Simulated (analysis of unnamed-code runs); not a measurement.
# H_O in Na₂WO₄: formation energy and charge states

H on an O site (H_O) in Na₂WO₄ (Fd3̄m), in a supercell of 56 atoms. The total energies were computed with PBEsol in Quantum ESPRESSO. Formation energies are given with chemical potentials of the pure elements. For O that is the O-rich limit. Other conditions shift all charge states alike, by an amount that depends on the compounds of H too. Each straight piece belongs to one charge state, whose charge is the slope; dots mark the transition levels.

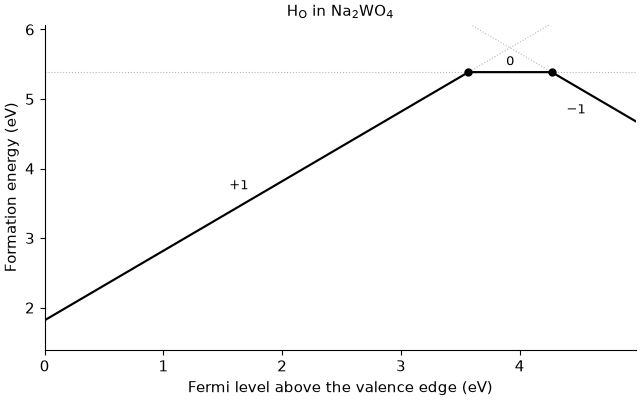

## Read from the plot

1. Which charge state is the lowest with the Fermi level 2.0 eV above the valence edge, and what does the defect cost there?
2. Where is the level ε(0/−1)?
3. Does it act as a donor or an acceptor when the Fermi level is in the middle of the gap?

## Answers

1. +1, at 3.82 eV.
2. 4.27 eV above the valence edge, which is 0.71 eV below the conduction edge.
3. As a donor: it is positively charged.

Charge states from +1 to −1 were run. The corrections for finite cell size reach 0.39 eV. PBEsol gives a gap of 4.98 eV, probably less than the measured one, and it can misplace deep levels by an eV or more. The chemical potential of H is that of the pure element; where a compound with the host's elements holds it more firmly, the true limit is lower, which raises all these energies alike and leaves the levels alone.

Measured cost of this study's runs, whether or not they are used above (Na16HW8O31, 56 atoms), on shared hosts:

| program | run | level | charge | k-mesh | cutoff | hardware | wall time |
| --- | --- | --- | --- | --- | --- | --- | --- |
| unnamed code | relaxation of atoms | PBEsol, spin-polarised | 0 | 1×1×1 | 420 eV | 2 threads of Arm Neoverse V1 | 5.1 min |
| unnamed code | relaxation of atoms | PBEsol | +1 | 1×1×1 | 420 eV | 2 threads of Arm Neoverse V1 | 2.4 min |
| unnamed code | relaxation of atoms | PBEsol | -1 | 1×1×1 | 420 eV | 2 threads of Arm Neoverse V1 | 7.2 min |
